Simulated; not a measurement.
**YPt3: geometry relaxation (part 1 of 2)**

System: YPt3 (4 atoms in the cell).
Method: DFT PBEsol, scalar-relativistic, plane waves, PAW, no spin polarisation.

The structure derives from an entry of the Crystallography Open Database. It belongs to a series of runs on one base structure; here: relaxed at 2 GPa.

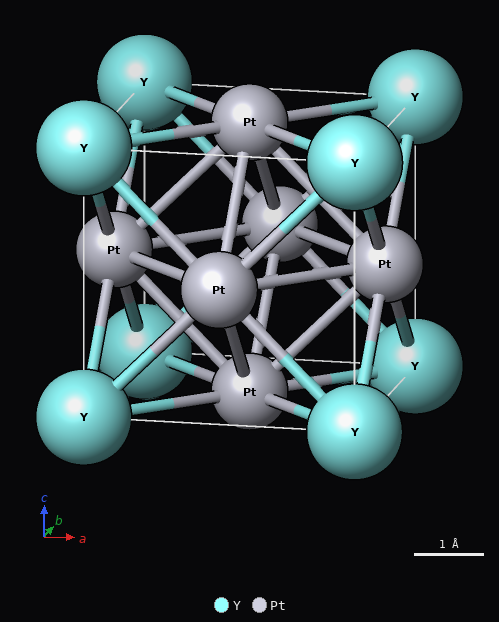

Figure 1. The structure as given in the input (ball-and-stick view of the cell of the calculation, seen slightly off an axis). An atom can appear more than once, as a periodic image.

**Input file**
```yaml
crystal:
  lattice:
    - [4.0642508651, 0.0, 0.0]
    - [0.0, 4.0642508651, 0.0]
    - [0.0, 0.0, 4.0642508651]
  atoms:
    - { symbol: "Y", position: [0.0, 0.0, 0.0] }
    - { symbol: Pt, position: [0.0, 0.5, 0.5] }
    - { symbol: Pt, position: [0.5, 0.0, 0.5] }
    - { symbol: Pt, position: [0.5, 0.5, 0.0] }
basis:
  ecutwfc: 420
kpoints:
  mp_grid: { grid: [10, 10, 10] }
hamiltonian:
  xc: pbesol
scf:
  occupations: { method: fermi_dirac, width: 0.15 }
output:
  forces: true
  stress: true
  eigenvalues: true
relax:
  adjacent_minimum: "off"
  f_tol: 0.001
  max_steps: 60
  cell: { stress_tol: 0.02, p_target: 2.0 }
```

Hardware: 1 thread of Arm Neoverse V2, 24 GiB of memory available, shared host.

Launch command:
```bash
dft run input.yaml --threads 1 --pin off --max-ram 3072MiB --backend cpu --events-out ev --progress --plain --runs-dir out
```

**What the program printed**
```
band count auto-derived: 40 (N_el = 65.0; filled up to band 33; 39 by the electrons, moments and atoms)
Engine: dft, aarch64-unknown-linux-gnu
Pseudopotentials: kind: paw
Pseudopotential: Y, paw, valence charge 11, recommended cutoff 420 eV (normal), Y.paw
Pseudopotential: Pt, paw, valence charge 18, recommended cutoff 420 eV (normal), Pt.paw
Functional definition: PBEsol
  exchange = pbesol_x
  correlation = pbesol_c
Crystal: 4 atoms, lattice volume = 67.134 Å³
Basis set: ecut = 420 eV, 1357 PW (Γ), exchange–correlation on 60×60×60 points (8 copies of the dense FFT grid, shifted against one another)
Bands: 40, of which v1, the nominal top of the filled ones, is band 33 counted from 1 (32 counted from 0)
Symmetry: 48 space group operations
Space group: Pm-3m (ITA 221), of the structure as read, at distance tolerance 4.1e-5 Å
k-points: 56 of 1000
Non-local potential: Y, projectors of the file, l = 0: 3, l = 1: 2, l = 2: 2, l = 3: 1
Non-local potential: Pt, projectors of the file, l = 0: 3, l = 1: 2, l = 2: 2, l = 3: 1
PAW form: soft (Blöchl's): semilocal exchange-correlation on the pseudo side does not see the compensation charge
PAW frozen core: Y, regenerated for the run's functional, and the local potential with it (the file was generated under x = pbe(κ = 0.804, μ = 0.2195149727645171), c = pbe(β = 0.06672455060314922))
PAW frozen core: Pt, regenerated for the run's functional, and the local potential with it (the file was generated under x = pbe(κ = 0.804, μ = 0.2195149727645171), c = pbe(β = 0.06672455060314922))
PAW one-centre angular grid: Y, 590 points (default); XC on 64 Gauss nodes
PAW one-centre angular grid: Pt, 590 points (default); XC on 64 Gauss nodes
Initial density: superposition of atomic densities (neutral atoms: chi_scale 0, normalization atom), corrected by the library's trained network
Initial wavefunctions: pseudopotential atomic-orbital guess
Functional: x = pbesol(κ = 0.804, μ = 0.12345679012345678), c = pbesol(β = 0.046)
SCF iter   1: F=—  HF=-40950.600617 eV  |F-HF|=—  |Δ(HF+E_count)|=         —  Δρ=6.87e-3  dr2=3.92e-2  ethr=1.77e-3  ⟨swp⟩=5.4  Hψ=7533  notcnv=0
preconditioner: auto → Kerker (q_TF=auto, 2.714 Å⁻¹)  [metal: Δε(μ)=0.038 eV  Ē_g=10.139 eV  σ=0.150 eV  W_gap=0.06  n_scr=26 (ndim 8)  ℏωp=28.3 eV  f_vac=0.000  D(μ)=2.38/eV (n_scr^D=18)]
SCF iter   2: F=—  HF=-40950.597003 eV  |F-HF|=—  |Δ(HF+E_count)|=   3.61e-3  Δρ=3.50e-3  dr2=1.10e-2  ethr=6.02e-5  ⟨swp⟩=1.7  Hψ=2939  notcnv=0
SCF iter   3: F=—  HF=-40950.595042 eV  |F-HF|=—  |Δ(HF+E_count)|=   1.96e-3  Δρ=5.98e-4  dr2=4.11e-4  ethr=1.69e-5  ⟨swp⟩=2.2  Hψ=2764  notcnv=0
SCF iter   4: F=—  HF=-40950.594949 eV  |F-HF|=—  |Δ(HF+E_count)|=   9.22e-5  Δρ=1.59e-4  dr2=4.73e-5  ethr=6.32e-7  ⟨swp⟩=2.4  Hψ=3167  notcnv=0
SCF iter   5: F=—  HF=-40950.594935 eV  |F-HF|=—  |Δ(HF+E_count)|=   1.47e-5  Δρ=4.71e-5  dr2=1.11e-6  ethr=7.27e-8  ⟨swp⟩=2.0  Hψ=3042  notcnv=0
SCF iter   6: F=-40950.594934 eV  HF=-40950.594934 eV  |F-HF|=2.88e-8  |Δ(HF+E_count)|=   2.65e-7  Δρ=9.47e-6  dr2=5.64e-8  ethr=1.54e-10  ⟨swp⟩=5.2  Hψ=8495  notcnv=0
SCF 1 converged in 6 iterations: F = -40950.594934 eV  dr2 = 5.64e-8
  greatest PAW one-centre occupation: 1.000 electrons in one spin orbital (limit 2), on the Pt atom at site 3 (counted from 0), in its partial waves of l = 0
relax step   1: F+E_penalty+E_count = -40950.59493438 eV  Δ(F+E_penalty+E_count) = +0.000e0 eV  max|allowed force component| = 6.442e-29 eV/Å  Δτ_max = 0.0000 Å  P = -0.003 GPa  Ω = 67.134 Å³  (6 SCF iters, dr2 threshold 1.00e-7 eV, accepted)
Crystal: 4 atoms, lattice volume = 64.792 Å³
Basis set: ecut = 420 eV, 1309 PW (Γ), exchange–correlation on 60×60×60 points (8 copies of the dense FFT grid, shifted against one another)
Initial density: handed on by an earlier stage of this run
Initial wavefunctions: those handed on with the density
iter 1 solved again at ethr=1.13e-4 eV; its pass at ethr=3.10e-3 eV (dr2=7.37e-2 eV) is discarded
SCF iter   1: F=—  HF=-40950.557626 eV  |F-HF|=—  |Δ(HF+E_count)|=         —  Δρ=7.45e-3  dr2=7.17e-2  ethr=1.13e-4  ⟨swp⟩=1.0  Hψ=9351  notcnv=0
preconditioner: auto → Kerker (q_TF=auto, 2.730 Å⁻¹)  [metal: Δε(μ)=0.014 eV  Ē_g=10.354 eV  σ=0.150 eV  W_gap=0.02  n_scr=26 (ndim 8)  ℏωp=28.8 eV  f_vac=0.000  D(μ)=2.25/eV (n_scr^D=18)]
SCF iter   2: F=—  HF=-40950.548040 eV  |F-HF|=—  |Δ(HF+E_count)|=   9.59e-3  Δρ=4.05e-3  dr2=2.51e-2  ethr=1.10e-4  ⟨swp⟩=1.0  Hψ=2240  notcnv=0
SCF iter   3: F=—  HF=-40950.542680 eV  |F-HF|=—  |Δ(HF+E_count)|=   5.36e-3  Δρ=8.93e-4  dr2=1.26e-3  ethr=3.87e-5  ⟨swp⟩=1.7  Hψ=2319  notcnv=0
SCF iter   4: F=—  HF=-40950.542260 eV  |F-HF|=—  |Δ(HF+E_count)|=   4.21e-4  Δρ=2.30e-4  dr2=3.90e-5  ethr=1.94e-6  ⟨swp⟩=2.1  Hψ=3088  notcnv=0
SCF iter   5: F=—  HF=-40950.542259 eV  |F-HF|=—  |Δ(HF+E_count)|=   7.70e-7  Δρ=3.58e-5  dr2=8.24e-7  ethr=6.00e-8  ⟨swp⟩=2.1  Hψ=3100  notcnv=0
SCF iter   6: F=-40950.542259 eV  HF=-40950.542259 eV  |F-HF|=1.73e-8  |Δ(HF+E_count)|=   8.85e-9  Δρ=9.22e-6  dr2=5.20e-8  ethr=6.15e-10  ⟨swp⟩=5.3  Hψ=8339  notcnv=0
SCF 2 converged in 6 iterations: F = -40950.542259 eV  dr2 = 5.20e-8
relax step   2: F+E_penalty+E_count = -40950.54225896 eV  Δ(F+E_penalty+E_count) = +5.268e-2 eV  max|allowed force component| = 1.231e-28 eV/Å  Δτ_max = 0.0000 Å  P = +7.562 GPa  Ω = 64.792 Å³  energy of the carried Pulay correction = +6.145e-4 eV  (6 SCF iters, dr2 threshold 4.00e-7 eV, rejected (line search))
Crystal: 4 atoms, lattice volume = 66.498 Å³
iter 1 solved again at ethr=5.74e-5 eV; its pass at ethr=3.10e-3 eV (dr2=3.73e-2 eV) is discarded
SCF iter   1: F=—  HF=-40950.599983 eV  |F-HF|=—  |Δ(HF+E_count)|=         —  Δρ=5.48e-3  dr2=4.01e-2  ethr=5.74e-5  ⟨swp⟩=1.0  Hψ=9319  notcnv=0
preconditioner: auto → Kerker (q_TF=auto, 2.718 Å⁻¹)  [metal: Δε(μ)=0.039 eV  Ē_g=10.247 eV  σ=0.150 eV  W_gap=0.06  n_scr=26 (ndim 8)  ℏωp=28.4 eV  f_vac=0.000  D(μ)=2.38/eV (n_scr^D=18)]
SCF iter   2: F=—  HF=-40950.594637 eV  |F-HF|=—  |Δ(HF+E_count)|=   5.35e-3  Δρ=2.98e-3  dr2=1.41e-2  ethr=5.74e-5  ⟨swp⟩=1.0  Hψ=2240  notcnv=0
SCF iter   3: F=—  HF=-40950.591611 eV  |F-HF|=—  |Δ(HF+E_count)|=   3.03e-3  Δρ=6.52e-4  dr2=7.04e-4  ethr=2.17e-5  ⟨swp⟩=1.6  Hψ=2310  notcnv=0
SCF iter   4: F=—  HF=-40950.591379 eV  |F-HF|=—  |Δ(HF+E_count)|=   2.32e-4  Δρ=1.69e-4  dr2=2.22e-5  ethr=1.08e-6  ⟨swp⟩=2.1  Hψ=3109  notcnv=0
SCF iter   5: F=—  HF=-40950.591369 eV  |F-HF|=—  |Δ(HF+E_count)|=   9.18e-6  Δρ=2.60e-5  dr2=4.38e-7  ethr=3.41e-8  ⟨swp⟩=2.0  Hψ=3075  notcnv=0
SCF iter   6: F=—  HF=-40950.591373 eV  |F-HF|=—  |Δ(HF+E_count)|=   3.55e-6  Δρ=7.01e-6  dr2=3.21e-8  ethr=6.74e-10  ⟨swp⟩=2.3  Hψ=3166  notcnv=0
SCF iter   7: F=—  HF=-40950.591373 eV  |F-HF|=—  |Δ(HF+E_count)|=   2.29e-9  Δρ=1.41e-6  dr2=1.44e-9  ethr=4.94e-11  ⟨swp⟩=2.0  Hψ=3012  notcnv=0
SCF iter   8: F=—  HF=-40950.591373 eV  |F-HF|=—  |Δ(HF+E_count)|=  2.40e-10  Δρ=2.98e-7  dr2=6.81e-11  ethr=2.21e-12  ⟨swp⟩=2.6  Hψ=3286  notcnv=0
SCF iter   9: F=-40950.591373 eV  HF=-40950.591373 eV  |F-HF|=0.00e0  |Δ(HF+E_count)|=  1.46e-11  Δρ=6.72e-8  dr2=2.50e-12  ethr=1.00e-12  ⟨swp⟩=5.0  Hψ=8811  notcnv=0
SCF 3 converged in 9 iterations: F = -40950.591373 eV  dr2 = 2.50e-12
relax step   3: F+E_penalty+E_count = -40950.59137296 eV  Δ(F+E_penalty+E_count) = +3.561e-3 eV  max|allowed force component| = 4.621e-29 eV/Å  Δτ_max = 0.0000 Å  P = +1.898 GPa  Ω = 66.498 Å³  energy of the carried Pulay correction = +1.649e-4 eV  (9 SCF iters, accepted)
Crystal: 4 atoms, lattice volume = 66.464 Å³
iter 1 solved again at ethr=2.14e-8 eV; its pass at ethr=3.10e-3 eV (dr2=1.39e-5 eV) is discarded
SCF iter   1: F=—  HF=-40950.590973 eV  |F-HF|=—  |Δ(HF+E_count)|=         —  Δρ=1.08e-4  dr2=1.56e-5  ethr=2.14e-8  ⟨swp⟩=2.9  Hψ=9259  notcnv=0
preconditioner: auto → Kerker (q_TF=auto, 2.718 Å⁻¹)  [metal: Δε(μ)=0.024 eV  Ē_g=10.225 eV  σ=0.150 eV  W_gap=0.04  n_scr=26 (ndim 8)  ℏωp=28.4 eV  f_vac=0.000  D(μ)=2.37/eV (n_scr^D=18)]
SCF iter   2: F=—  HF=-40950.590970 eV  |F-HF|=—  |Δ(HF+E_count)|=   2.76e-6  Δρ=5.82e-5  dr2=5.37e-6  ethr=2.14e-8  ⟨swp⟩=1.0  Hψ=2240  notcnv=0
SCF iter   3: F=—  HF=-40950.590969 eV  |F-HF|=—  |Δ(HF+E_count)|=   1.15e-6  Δρ=1.28e-5  dr2=2.88e-7  ethr=8.27e-9  ⟨swp⟩=1.6  Hψ=2287  notcnv=0
iter 4 did not close the SCF: its close was put off for the readings that it lacked (scf_convergence_deferred on its scf_iter line)
SCF iter   4: F=-40950.590969 eV  HF=-40950.590969 eV  |F-HF|=5.58e-9  |Δ(HF+E_count)|=   9.68e-8  Δρ=3.39e-6  dr2=9.48e-9  ethr=4.44e-10  ⟨swp⟩=2.2  Hψ=3089  notcnv=0
iter 5 did not close the SCF: its close was put off for the readings that it lacked (scf_convergence_deferred on its scf_iter line)
SCF iter   5: F=-40950.590969 eV  HF=-40950.590969 eV  |F-HF|=1.46e-11  |Δ(HF+E_count)|=   2.40e-9  Δρ=4.85e-7  dr2=1.30e-10  ethr=1.46e-11  ⟨swp⟩=2.0  Hψ=3080  notcnv=0
SCF iter   6: F=-40950.590969 eV  HF=-40950.590969 eV  |F-HF|=2.18e-11  |Δ(HF+E_count)|=  2.18e-11  Δρ=1.42e-7  dr2=1.42e-11  ethr=1.00e-12  ⟨swp⟩=1.4  Hψ=4752  notcnv=0
SCF 4 converged in 6 iterations: F = -40950.590969 eV  dr2 = 1.42e-11
  greatest PAW one-centre occupation: 1.000 electrons in one spin orbital (limit 2), on the Pt atom at site 2 (counted from 0), in its partial waves of l = 0
relax step   4: F+E_penalty+E_count = -40950.59096920 eV  Δ(F+E_penalty+E_count) = +4.038e-4 eV  max|allowed force component| = 2.215e-29 eV/Å  Δτ_max = 0.0000 Å  P = +2.002 GPa  Ω = 66.464 Å³  energy of the carried Pulay correction = +1.737e-4 eV  (6 SCF iters, dr2 threshold 2.62e-8 eV, accepted)
Initial wavefunctions: pseudopotential atomic-orbital guess (no wavefunctions were taken with the density)
iter 1 solved again at ethr=4.95e-8 eV; its pass at ethr=3.10e-3 eV (dr2=3.22e-5 eV) is discarded
SCF iter   1: F=—  HF=-40950.590804 eV  |F-HF|=—  |Δ(HF+E_count)|=         —  Δρ=1.97e-5  dr2=4.21e-8  ethr=4.95e-8  ⟨swp⟩=3.1  Hψ=13030  notcnv=0
preconditioner: auto → Kerker (q_TF=auto, 2.718 Å⁻¹)  [metal: Δε(μ)=0.023 eV  Ē_g=10.226 eV  σ=0.150 eV  W_gap=0.04  n_scr=26 (ndim 8)  ℏωp=28.4 eV  f_vac=0.000  D(μ)=2.37/eV (n_scr^D=18)]
SCF iter   2: F=—  HF=-40950.590800 eV  |F-HF|=—  |Δ(HF+E_count)|=   3.71e-6  Δρ=1.02e-5  dr2=1.08e-8  ethr=6.48e-11  ⟨swp⟩=2.2  Hψ=3992  notcnv=0
SCF iter   3: F=—  HF=-40950.590800 eV  |F-HF|=—  |Δ(HF+E_count)|=   1.41e-9  Δρ=6.00e-7  dr2=8.23e-11  ethr=1.66e-11  ⟨swp⟩=3.0  Hψ=3860  notcnv=0
iter 4 did not close the SCF: its close was put off for the readings that it lacked (scf_convergence_deferred on its scf_iter line)
SCF iter   4: F=-40950.590800 eV  HF=-40950.590800 eV  |F-HF|=1.46e-11  |Δ(HF+E_count)|=  1.46e-11  Δρ=9.63e-8  dr2=4.51e-12  ethr=1.00e-12  ⟨swp⟩=1.0  Hψ=2240  notcnv=0
iter 5 did not close the SCF: its close was put off for the readings that it lacked (scf_convergence_deferred on its scf_iter line)
SCF iter   5: F=-40950.590800 eV  HF=-40950.590800 eV  |F-HF|=3.64e-11  |Δ(HF+E_count)|=  3.64e-11  Δρ=2.88e-8  dr2=2.71e-13  ethr=1.00e-12  ⟨swp⟩=1.0  Hψ=2240  notcnv=0
iter 6 did not close the SCF: its close was put off for the readings that it lacked (scf_convergence_deferred on its scf_iter line)
SCF iter   6: F=-40950.590800 eV  HF=-40950.590800 eV  |F-HF|=1.46e-11  |Δ(HF+E_count)|=  4.37e-11  Δρ=6.00e-9  dr2=2.93e-14  ethr=1.00e-12  ⟨swp⟩=1.0  Hψ=2240  notcnv=0
iter 7 did not close the SCF: its close was put off for the readings that it lacked (scf_convergence_deferred on its scf_iter line)
SCF iter   7: F=-40950.590800 eV  HF=-40950.590800 eV  |F-HF|=1.46e-11  |Δ(HF+E_count)|=  1.46e-11  Δρ=1.02e-9  dr2=5.62e-16  ethr=1.00e-12  ⟨swp⟩=1.0  Hψ=2240  notcnv=0
SCF iter   8: F=-40950.590800 eV  HF=-40950.590800 eV  |F-HF|=7.28e-12  |Δ(HF+E_count)|=    0.00e0  Δρ=4.26e-10  dr2=1.63e-16  ethr=1.00e-12  ⟨swp⟩=2.0  Hψ=5034  notcnv=0
SCF 5 converged in 8 iterations: F = -40950.590800 eV  dr2 = 1.63e-16
relax step   5: F+E_penalty+E_count = -40950.59080027 eV  Δ(F+E_penalty+E_count) = +1.689e-4 eV  max|allowed force component| = 1.716e-29 eV/Å  Δτ_max = 0.0000 Å  P = +2.004 GPa  Ω = 66.464 Å³  stress off target by 4.28e-3 GPa  SCF on the basis re-selected at this cell (its energy is not comparable with the rows above)  (8 SCF iters)
```

The PBEsol cell relaxation behind this (4 atoms in its input) took 32 s on one thread of Arm Neoverse V2. The machine was shared, so the time is rough. The program was a development build.
